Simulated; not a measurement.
## Lattice dynamics of Cu (Fm-3m, 1 atom in the cell)

How does Cu (Fm-3m, 1 atom in the cell) vibrate, and is this structure a minimum?

Main program and level: unnamed code; DFT PBEsol, scalar-relativistic, plane waves, PAW; PAW set soft_1.

### 1. Set-up

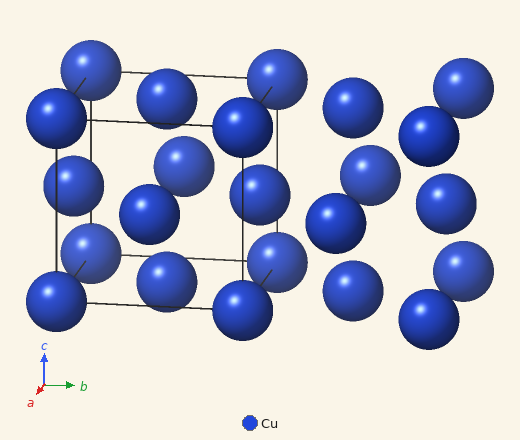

Start, viewed slightly off an axis; copper blue. 1×2×1 cells are drawn. This picture shows the conventional cell, with its axes. Some periodic images of atoms are drawn too.

### 2. Bringing the structure to rest

The cell and atoms are relaxed, since residual forces and stress would shift the frequencies.

Contents of input.yaml:

```yaml
crystal:
  lattice:
    - [0.0, 1.8075, 1.8075]
    - [1.8075, 0.0, 1.8075]
    - [1.8075, 1.8075, 0.0]
  atoms:
    - { symbol: Cu, position: [0.0, 0.0, 0.0] }
kpoints:
  mp_grid: { grid: [24, 24, 24] }
hamiltonian:
  xc: pbesol
  pseudopotentials: { kind: paw, paw: { folder: soft_1 }, xc_functional: pbe }
scf:
  occupations: { method: gaussian, width: 0.1 }
output:
  forces: true
  stress: true
  eigenvalues: true
  write_density: true
  write_potential: true
  elf: true
  volumetric_format: npy
relax:
  adjacent_minimum: "off"
  f_tol: 0.005
  max_steps: 80
  cell: { stress_tol: 0.05 }
```

Started as:

```bash
dft run input.yaml --threads 4 --pin off --max-ram 7168MiB --backend cpu --events-out ev --progress --plain --runs-dir out
```

Numbers of over 12 decimals in the logs are rounded to 6 here.

The program printed:

```text
Engine: dft, aarch64-unknown-linux-gnu
Pseudopotentials: kind: paw
Pseudopotential: Cu, paw, valence charge 19, recommended cutoff 420 eV (normal), soft_1/Cu.paw
Functional definition: PBEsol
  exchange = pbesol_x
  correlation = pbesol_c
Crystal: 1 atoms, lattice volume = 11.810 Å³
Basis set: ecut = 420 eV, 259 PW (Γ), exchange–correlation on 36×36×36 points (8 copies of the dense FFT grid, shifted against one another)
Bands: 14, of which v1, the nominal top of the filled ones, is band 10 counted from 1 (9 counted from 0)
Symmetry: 48 space group operations
Space group: Fm-3m (ITA 225), of the structure as read, at distance tolerance 2.3e-5 Å
k-points: 413 of 13824
Non-local potential: Cu, projectors of the file, l = 0: 3, l = 1: 2, l = 2: 3, l = 3: 1
PAW form: soft (Blöchl's): semilocal exchange-correlation on the pseudo side does not see the compensation charge
PAW frozen core: Cu, regenerated for the run's functional, and the local potential with it (the file was generated under x = pbe(κ = 0.804, μ = 0.219515), c = pbe(β = 0.066725))
PAW one-centre angular grid: Cu, 590 points (default); XC on 64 Gauss nodes
Initial density: superposition of atomic densities (chi_scale 0.1, normalization cell)
Initial wavefunctions: pseudopotential atomic-orbital guess
Functional: x = pbesol(κ = 0.804, μ = 0.123457), c = pbesol(β = 0.046)
SCF iter   1: F=—  HF=-6589.855901 eV  |F-HF|=—  |Δ(HF+E_count)|=         —  Δρ=2.93e-1  dr2=6.01e0  ethr=3.10e-3  ⟨swp⟩=4.9  Hψ=27643  notcnv=0
preconditioner: auto → none  [metal: Δε(μ)=0.019 eV  Ē_g=15.741 eV  σ=0.100 eV  W_gap=0.11  n_scr=0 (ndim 8)  ℏωp=35.8 eV  f_vac=0.000  D(μ)=0.52/eV (n_scr^D=0)]
SCF iter   2: F=—  HF=-6588.788823 eV  |F-HF|=—  |Δ(HF+E_count)|=    1.07e0  Δρ=3.66e-2  dr2=1.18e-1  ethr=3.10e-3  ⟨swp⟩=2.6  Hψ=13950  notcnv=0  defer=143
SCF iter   3: F=—  HF=-6588.773646 eV  |F-HF|=—  |Δ(HF+E_count)|=   1.52e-2  Δρ=1.87e-2  dr2=2.78e-2  ethr=6.21e-4  ⟨swp⟩=1.0  Hψ=8055  notcnv=0  defer=143
SCF iter   4: F=—  HF=-6588.770983 eV  |F-HF|=—  |Δ(HF+E_count)|=   2.66e-3  Δρ=9.09e-4  dr2=3.49e-5  ethr=1.47e-4  ⟨swp⟩=1.0  Hψ=5623  notcnv=0  defer=143
SCF iter   5: F=—  HF=-6588.771038 eV  |F-HF|=—  |Δ(HF+E_count)|=   5.58e-5  Δρ=1.18e-4  dr2=9.18e-7  ethr=1.84e-7  ⟨swp⟩=2.0  Hψ=8175  notcnv=0  defer=143
SCF iter   6: F=—  HF=-6588.771037 eV  |F-HF|=—  |Δ(HF+E_count)|=   9.40e-7  Δρ=3.51e-5  dr2=8.56e-8  ethr=5.26e-10  ⟨swp⟩=9.7  Hψ=42969  notcnv=0
SCF iter   7: F=-6588.771037 eV  HF=-6588.771037 eV  |F-HF|=1.08e-10  |Δ(HF+E_count)|=   3.03e-9  Δρ=2.64e-6  dr2=4.86e-10  ethr=4.51e-10  ⟨swp⟩=5.7  Hψ=23850  notcnv=0
SCF 1 converged in 7 iterations: F = -6588.771037 eV  dr2 = 4.86e-10
  greatest PAW one-centre occupation: 1.000 electrons in one spin orbital (limit 2), on the Cu atom at site 0 (counted from 0), in its partial waves of l = 0
relax step   1: F+E_penalty+E_count = -6588.77103746 eV  Δ(F+E_penalty+E_count) = +0.000e0 eV  max|allowed force component| = 0.000e0 eV/Å  Δτ_max = 0.0000 Å  P = -6.491 GPa  Ω = 11.810 Å³  (7 SCF iters, dr2 threshold 1.00e-7 eV, accepted)
Crystal: 1 atoms, lattice volume = 11.549 Å³
Basis set: ecut = 420 eV, 229 PW (Γ), exchange–correlation on 36×36×36 points (8 copies of the dense FFT grid, shifted against one another)
Initial density: handed on by an earlier stage of this run
Initial wavefunctions: those handed on with the density
iter 1 solved again at ethr=3.02e-5 eV; its pass at ethr=3.10e-3 eV (dr2=5.74e-3 eV) is discarded
SCF iter   1: F=—  HF=-6588.780415 eV  |F-HF|=—  |Δ(HF+E_count)|=         —  Δρ=8.82e-3  dr2=5.62e-3  ethr=3.02e-5  ⟨swp⟩=1.0  Hψ=33588  notcnv=0
preconditioner: auto → none  [metal: Δε(μ)=0.049 eV  Ē_g=17.240 eV  σ=0.100 eV  W_gap=0.27  n_scr=0 (ndim 8)  ℏωp=36.2 eV  f_vac=0.000  D(μ)=0.27/eV (n_scr^D=0)]
SCF iter   2: F=—  HF=-6588.779296 eV  |F-HF|=—  |Δ(HF+E_count)|=   1.12e-3  Δρ=8.63e-4  dr2=2.33e-5  ethr=2.96e-5  ⟨swp⟩=2.2  Hψ=7946  notcnv=0
SCF iter   3: F=—  HF=-6588.779257 eV  |F-HF|=—  |Δ(HF+E_count)|=   3.90e-5  Δρ=4.17e-4  dr2=1.64e-5  ethr=1.23e-7  ⟨swp⟩=2.0  Hψ=9727  notcnv=0
SCF iter   4: F=—  HF=-6588.779256 eV  |F-HF|=—  |Δ(HF+E_count)|=   1.61e-6  Δρ=1.86e-4  dr2=3.22e-6  ethr=8.65e-8  ⟨swp⟩=2.0  Hψ=8065  notcnv=0
SCF iter   5: F=—  HF=-6588.779256 eV  |F-HF|=—  |Δ(HF+E_count)|=   5.54e-7  Δρ=4.50e-5  dr2=1.88e-7  ethr=1.69e-8  ⟨swp⟩=2.4  Hψ=7794  notcnv=0
SCF iter   6: F=-6588.779256 eV  HF=-6588.779256 eV  |F-HF|=2.02e-9  |Δ(HF+E_count)|=   3.17e-8  Δρ=5.56e-6  dr2=2.88e-9  ethr=5.26e-10  ⟨swp⟩=7.3  Hψ=27339  notcnv=0
SCF 2 converged in 6 iterations: F = -6588.779256 eV  dr2 = 2.88e-9
relax step   2: F+E_penalty+E_count = -6588.77925617 eV  Δ(F+E_penalty+E_count) = -8.219e-3 eV  max|allowed force component| = 0.000e0 eV/Å  Δτ_max = 0.0000 Å  P = -3.302 GPa  Ω = 11.549 Å³  energy of the carried Pulay correction = +1.745e-4 eV  (6 SCF iters, dr2 threshold 1.00e-7 eV, accepted)
Crystal: 1 atoms, lattice volume = 11.291 Å³
iter 1 solved again at ethr=2.99e-5 eV; its pass at ethr=3.10e-3 eV (dr2=5.68e-3 eV) is discarded
SCF iter   1: F=—  HF=-6588.783059 eV  |F-HF|=—  |Δ(HF+E_count)|=         —  Δρ=8.90e-3  dr2=5.58e-3  ethr=2.99e-5  ⟨swp⟩=1.0  Hψ=33929  notcnv=0
preconditioner: auto → none  [metal: Δε(μ)=0.037 eV  Ē_g=17.516 eV  σ=0.100 eV  W_gap=0.20  n_scr=0 (ndim 8)  ℏωp=36.7 eV  f_vac=0.000  D(μ)=0.28/eV (n_scr^D=0)]
SCF iter   2: F=—  HF=-6588.781941 eV  |F-HF|=—  |Δ(HF+E_count)|=   1.12e-3  Δρ=9.10e-4  dr2=2.43e-5  ethr=2.94e-5  ⟨swp⟩=2.3  Hψ=8003  notcnv=0
SCF iter   3: F=—  HF=-6588.781903 eV  |F-HF|=—  |Δ(HF+E_count)|=   3.86e-5  Δρ=4.22e-4  dr2=1.61e-5  ethr=1.28e-7  ⟨swp⟩=2.0  Hψ=9728  notcnv=0
SCF iter   4: F=—  HF=-6588.781902 eV  |F-HF|=—  |Δ(HF+E_count)|=   8.14e-7  Δρ=1.93e-4  dr2=3.34e-6  ethr=8.48e-8  ⟨swp⟩=2.3  Hψ=8215  notcnv=0
SCF iter   5: F=—  HF=-6588.781903 eV  |F-HF|=—  |Δ(HF+E_count)|=   8.15e-7  Δρ=4.86e-5  dr2=2.12e-7  ethr=1.76e-8  ⟨swp⟩=2.1  Hψ=7716  notcnv=0
SCF iter   6: F=-6588.781903 eV  HF=-6588.781903 eV  |F-HF|=2.24e-9  |Δ(HF+E_count)|=   5.33e-8  Δρ=6.21e-6  dr2=3.46e-9  ethr=5.26e-10  ⟨swp⟩=7.4  Hψ=28338  notcnv=0
SCF 3 converged in 6 iterations: F = -6588.781903 eV  dr2 = 3.46e-9
relax step   3: F+E_penalty+E_count = -6588.78190266 eV  Δ(F+E_penalty+E_count) = -2.646e-3 eV  max|allowed force component| = 0.000e0 eV/Å  Δτ_max = 0.0000 Å  P = +0.324 GPa  Ω = 11.291 Å³  energy of the carried Pulay correction = +3.510e-4 eV  (6 SCF iters, dr2 threshold 1.00e-7 eV, accepted)
[...]
relax step   4: F+E_penalty+E_count = -6588.78190974 eV  Δ(F+E_penalty+E_count) = -7.082e-6 eV  max|allowed force component| = 0.000e0 eV/Å  Δτ_max = 0.0000 Å  P = +0.004 GPa  Ω = 11.312 Å³  energy of the carried Pulay correction = +3.362e-4 eV  (6 SCF iters, dr2 threshold 1.00e-7 eV, accepted)
Initial wavefunctions: pseudopotential atomic-orbital guess (no wavefunctions were taken with the density)
iter 1 solved again at ethr=7.79e-10 eV; its pass at ethr=3.10e-3 eV (dr2=1.48e-7 eV) is discarded
SCF iter   1: F=—  HF=-6588.781533 eV  |F-HF|=—  |Δ(HF+E_count)|=         —  Δρ=6.95e-5  dr2=1.53e-7  ethr=7.79e-10  ⟨swp⟩=3.3  Hψ=46393  notcnv=0
preconditioner: auto → none  [metal: Δε(μ)=0.060 eV  Ē_g=17.544 eV  σ=0.100 eV  W_gap=0.32  n_scr=0 (ndim 8)  ℏωp=36.6 eV  f_vac=0.000  D(μ)=0.27/eV (n_scr^D=0)]
SCF iter   2: F=—  HF=-6588.781532 eV  |F-HF|=—  |Δ(HF+E_count)|=   5.97e-7  Δρ=1.04e-4  dr2=6.12e-7  ethr=7.79e-10  ⟨swp⟩=2.0  Hψ=9731  notcnv=0
SCF iter   3: F=—  HF=-6588.781532 eV  |F-HF|=—  |Δ(HF+E_count)|=   1.58e-7  Δρ=6.18e-5  dr2=2.28e-7  ethr=7.79e-10  ⟨swp⟩=2.0  Hψ=9592  notcnv=0
SCF iter   4: F=—  HF=-6588.781532 eV  |F-HF|=—  |Δ(HF+E_count)|=   7.61e-8  Δρ=2.18e-6  dr2=2.10e-10  ethr=7.79e-10  ⟨swp⟩=2.1  Hψ=8161  notcnv=0
SCF iter   5: F=—  HF=-6588.781532 eV  |F-HF|=—  |Δ(HF+E_count)|=  5.09e-11  Δρ=3.33e-7  dr2=6.39e-12  ethr=1.11e-12  ⟨swp⟩=2.1  Hψ=9425  notcnv=0
SCF iter   6: F=-6588.781532 eV  HF=-6588.781532 eV  |F-HF|=9.09e-13  |Δ(HF+E_count)|=  1.82e-12  Δρ=1.49e-8  dr2=6.61e-15  ethr=1.00e-12  ⟨swp⟩=4.0  Hψ=18833  notcnv=0
SCF 5 converged in 6 iterations: F = -6588.781532 eV  dr2 = 6.61e-15
relax step   5: F+E_penalty+E_count = -6588.78153222 eV  Δ(F+E_penalty+E_count) = +3.775e-4 eV  max|allowed force component| = 0.000e0 eV/Å  Δτ_max = 0.0000 Å  P = +0.023 GPa  Ω = 11.312 Å³  stress off target by 2.29e-2 GPa  SCF on the basis re-selected at this cell (its energy is not comparable with the rows above)  (6 SCF iters)
basis re-selected at this cell: Δ(F+E_penalty+E_count) = +3.775e-4 eV, ΔP = +0.019 GPa vs the last step (what re-selecting the basis moved, of the pressure what is left beyond the Pulay correction that the steps carried, after the strain that the cell walked since its last selection, with what the two solves' SCF thresholds leave and, on support functions, any second-order correction that the steps lacked; it is no measure of the basis error at this ecutwfc). This SCF's stress stands 2.29e-2 GPa from its target on what of the cell is left free (relax.cell.stress_tol is 5.00e-2 GPa) and its largest allowed force component is 0.00e0 eV/Å (relax.f_tol is 5.00e-3 eV/Å): [rest of the remark cut]
SCF converged after 6 iterations
Free energy (F): -6588.781532 eV
Harris-Foulkes:  -6588.781532 eV  (|F-HF|=9.09e-13)
Internal energy: -6588.780197 eV  (E = F + TS)
E sigma→0 (E₀):  -6588.780864 eV
Entropy (-TS):   -0.001336 eV (-1.336 meV/atom)
Fermi energy:    17.107698 eV
--- Per-component energies (eV) ---
  E_band       = -353.783697
  E_kinetic    = 262.905487
  E_local      = -4422.999146  (includes V_loc(G=0)·N_el)
  E_nonlocal   = 890.324909
  E_hartree    = 1871.936023
  E_xc         = -69.114598
  E_vxc        = -89.593136  (∫ρ·V_xc dr)
  E_paw        = -1777.873073  (= ΣΔE_a)
  E_vpaw       = -738.294662  (= ΣTr[D̂ρ^β])
  E_aug_tail   = 0.000804  (compensation charges beyond the density's cutoff)
  E_ewald      = -3344.166803
  E_core_change = 0.206203  (= ΣΔE_core)
  E_smearing   = -0.001336  (= −TS)
  E_closure    = 0.000000  (closes the sum)
  Σ components = -6588.781532   (vs F -6588.781532, Δ=0.00e0)
--- Forces (eV/Å), atoms counted from 1 ---
  atom   1  Cu    -0.00000000     0.00000000    -0.00000000
  max |Σ_I F_I| component: 6.16e-32 eV/Å
--- Stress (GPa, compression-positive) ---
        0.022860       0.000000       0.000000
        0.000000       0.022860      -0.000000
        0.000000      -0.000000       0.022860
  P = ⅓ Tr σ = 0.0229 GPa (0.229 kbar)
--- Band table (eV; the first three rows and the last of 413) ---
  k-point 0: bands = [... 6 lower, 13.9548, 13.9548, 14.8567, 14.8567, 40.0367, 42.8968, 42.8968, 42.8968]
  k-point 1: bands = [... 6 lower, 13.9681, 13.9681, 14.8512, 14.8512, 39.7384, 41.8559, 42.6689, 42.6689]
  k-point 2: bands = [... 6 lower, 14.0050, 14.0050, 14.8377, 14.8377, 38.3823, 41.0023, 42.1881, 42.1881]
  k-point 412: bands = [... 6 lower, 13.3900, 14.8066, 15.6245, 23.4092, 23.4092, 25.5908, 26.2120, 45.8815]
--- Relaxed structure (4 steps of the walk, 4 accepted, 1 SCFs on fresh bases) ---
  F+E_penalty+E_count = -6588.78153222 eV   max|allowed force component| = 0.000e0 eV/Å   (the final SCF, on the basis selected at the relaxed cell)
  cell:  # Å, volume = 11.3121 Å³
    - [0, 1.781711, 1.781711]
    - [1.781711, 0, 1.781711]
    - [1.781711, 1.781711, 0]
  atoms:
    - { symbol: Cu, position: [0.0, 0.0, 0.0] }
```

Wall time 5.7 s (4 threads of Arm Neoverse V2, shared host); peak memory 0.37 GiB; 21 s of CPU time.

Relaxation path:

```csv
step,energy less that of the first step (eV),largest force component (eV/Å),pressure (GPa),volume (Å³)
1,0.0000,0.0000,-6.49,11.81
2,-0.0082,0.0000,-3.30,11.55
3,-0.0109,0.0000,0.32,11.29
4,-0.0109,0.0000,0.00,11.31
5*,-0.0105,0.0000,0.02,11.31
```

Relaxation steps marked * repeat the geometry before them on a plane-wave basis chosen anew for their cell, so energy and pressure can jump there.

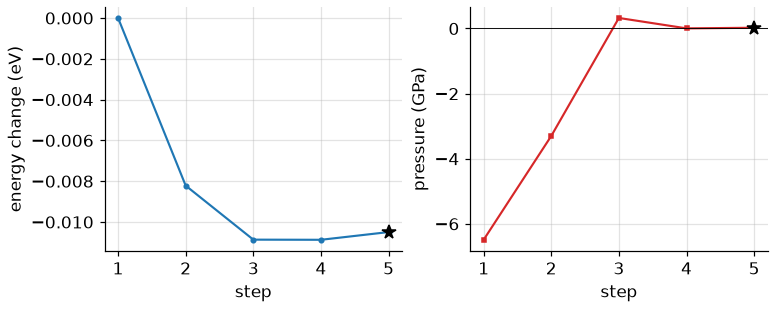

Energy and pressure along the relaxation. Stars mark steps on a basis chosen anew.

```csv
"conventional cell, symmetrised",before,after,change
a (Å),3.615,3.563,-1.4 %
b (Å),3.615,3.563,-1.4 %
c (Å),3.615,3.563,-1.4 %
volume (Å³/atom),11.81,11.31,-4.2 %
```

Final coordinates:

```cif
data_structure
_symmetry_space_group_name_H-M 'P 1'
_symmetry_Int_Tables_number 1
_cell_length_a 2.5197
_cell_length_b 2.5197
_cell_length_c 2.5197
_cell_angle_alpha 60.000
_cell_angle_beta 60.000
_cell_angle_gamma 60.000
_cell_volume 11.31
loop_
_atom_site_label
_atom_site_type_symbol
_atom_site_fract_x
_atom_site_fract_y
_atom_site_fract_z
_atom_site_occupancy
Cu1 Cu 0.00000 0.00000 0.00000 1
```

This step gave:

```
pressure          : 0.02286 GPa
volume per atom   : 11.31 Å³
gap on the k-mesh : 0 eV
```

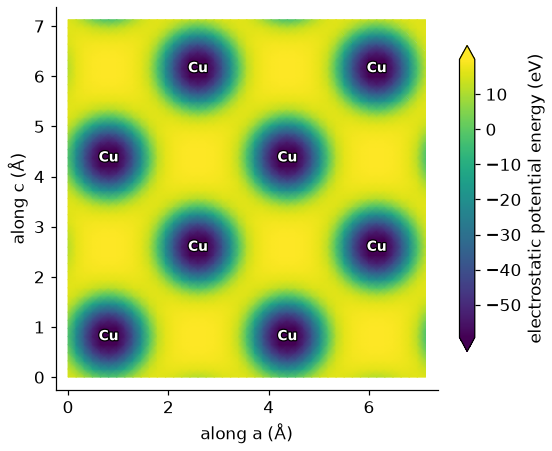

Electrostatic potential energy in the ac plane of the conventional cell at fractional y = 0.000, with atoms of Cu within 0.2 Å of it. With pseudopotentials it is smooth inside the atoms' cores, unlike the true potential. The map starts off the cell's origin, so that atoms lie inside it.

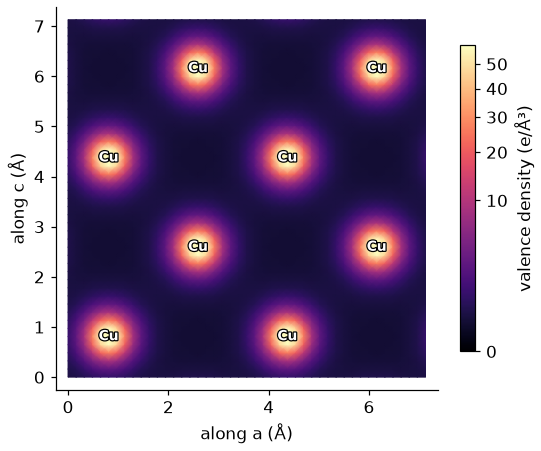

Valence density in the ac plane of the conventional cell at fractional y = 0.000, with atoms of Cu within 0.2 Å of it. It is the smooth field of the valence electrons, not physical close to the nuclei. The map starts off the cell's origin, so that atoms lie inside it. The colour scale is stretched toward low values.

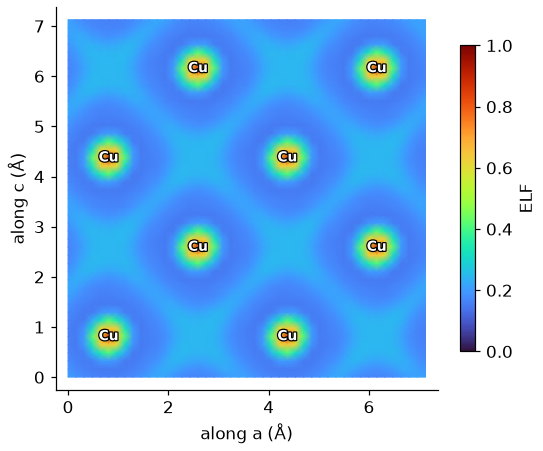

ELF in the ac plane of the conventional cell at fractional y = 0.000, with atoms of Cu within 0.2 Å of it. It is the smooth field of the valence electrons, not physical close to the nuclei. The map starts off the cell's origin, so that atoms lie inside it.

In this step the volume went from 11.81 to 11.31 Å³/atom.

### 3. Tight relaxation

Phonons need a cell at rest on their own settings, so the relaxation is repeated with tight tolerances on forces and stress on the k mesh and occupations of the first response run.

input.yaml, the sections that differ from step 2:

```yaml
crystal:
  lattice:
    - [0.0, 1.7817113821, 1.7817113821]
    - [1.7817113821, 0.0, 1.7817113821]
    - [1.7817113821, 1.7817113821, 0.0]
  atoms:
    - { symbol: Cu, position: [0.0, 0.0, 0.0] }
scf:
  occupations: { method: methfessel_paxton, width: 0.2 }
output:
  forces: true
  stress: true
  eigenvalues: true
relax:
  adjacent_minimum: "off"
  f_tol: 0.001
  max_steps: 60
  cell: { stress_tol: 0.01 }
# kpoints, hamiltonian: as in step 2
```

The program printed:

```text
[...]
Crystal: 1 atoms, lattice volume = 11.312 Å³
Basis set: ecut = 420 eV, 229 PW (Γ), exchange–correlation on 36×36×36 points (8 copies of the dense FFT grid, shifted against one another)
Bands: 14, of which v1, the nominal top of the filled ones, is band 10 counted from 1 (9 counted from 0)
Symmetry: 48 space group operations
[...]
k-points: 413 of 13824
[...]
k-point 412: bands = [... 6 lower, 13.3901, 14.8067, 15.6246, 23.4092, 23.4092, 25.5909, 26.2120, 45.8815]
--- Relaxed structure (1 steps of the walk, 1 accepted, 1 SCFs on fresh bases) ---
[...]
cell:  # Å, volume = 11.3121 Å³
    - [0.0, 1.7817113821, 1.7817113821]
    - [1.7817113821, 0.0, 1.7817113821]
    - [1.7817113821, 1.7817113821, 0.0]
  atoms:
    - { symbol: Cu, position: [0.0, 0.0, 0.0] }
[key lines of the parts left out:]
SCF converged after 4 iterations
Free energy (F): -6588.780817 eV
Fermi energy:    17.101080 eV
P = ⅓ Tr σ = 0.0064 GPa (0.064 kbar)
```

The job ended after 2.5 s (4 threads; peak memory 0.36 GiB).

Little changed from the start: no atom moved by 0.005 Å and no cell edge by 0.1 %.

Numbers from this step:

| Quantity | Value |
| --- | --- |
| pressure | 0.006438 GPa |

The forces vanish by symmetry and the pressure is 0.006 GPa, within the tolerances set. The cell now holds 11.31 Å³/atom.

[end of part 1 of 2]

[Logs are printed without paths, hosts, clocks, repeated set-up lines and the standing remarks that a program may print on its own settings, such as how far it seeks lower states.]

[Hosts, paths, dates, database ids (printed as entryN), source tags and the programs' standing remarks are cut or masked in the printed files.]
